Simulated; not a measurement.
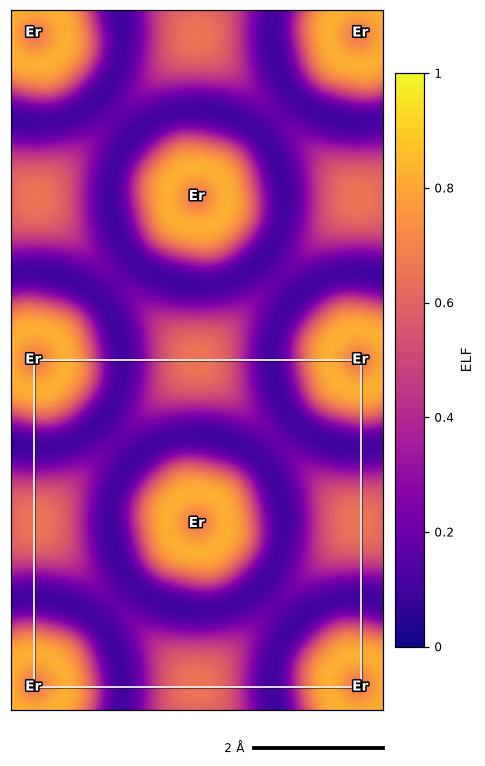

Figure 1: Er. ELF on the (010) plane of the conventional cell.

Space group Fm-3m; a structure from a database of computed crystals, not necessarily the ambient phase; the SCF solution may not be the lowest one; no Hubbard U on the f states and no spin–orbit coupling; the program warned that a lower state may break the symmetry and an open shell was started evenly filled; spin-polarised.

All numbers below come from an electronic-structure code, Kohn-Sham DFT of a periodic cell, PBE, built-in PAW.

In a PAW calculation such maps are meaningful between the atoms, not at the nuclei.

```cif
data_structure
_symmetry_space_group_name_H-M 'P 1'
_symmetry_Int_Tables_number 1
_cell_length_a 5.0570
_cell_length_b 5.0570
_cell_length_c 5.0570
_cell_angle_alpha 90.000
_cell_angle_beta 90.000
_cell_angle_gamma 90.000
_cell_volume 129.32
loop_
_atom_site_label
_atom_site_type_symbol
_atom_site_fract_x
_atom_site_fract_y
_atom_site_fract_z
_atom_site_occupancy
Er1 Er 0.00000 0.00000 0.00000 1
Er2 Er 0.50000 0.50000 0.00000 1
Er3 Er 0.50000 0.00000 0.50000 1
Er4 Er 0.00000 0.50000 0.50000 1
```

> Interpret the plot.

- The section cuts through Er sites.
- Er–Er (3.58 Å): the ELF is about 0.20 at the midpoint; no shared electron pair shows on this line.
- The features right at Er lie inside the PAW spheres, where the map follows smoothed inner orbitals and isn't to be read closely.

> How are the moments arranged in this solution?

Parallel moments, as they must be, since the calculation's own cell holds one magnetic site; site moments Er: +2.5 μB (×4) in one cell of 4 atoms.

Time and hardware: the PBE single point behind this took 24 s of wall time on 2 threads of Arm Neoverse V1, with a peak memory of 0.36 GiB. Command: `dft run input.yaml --threads 2 --pin off --max-ram 5120MiB --backend cpu --events-out ev --progress --plain --runs-dir out`. The host was shared, so the time is rough. The program was a development build.
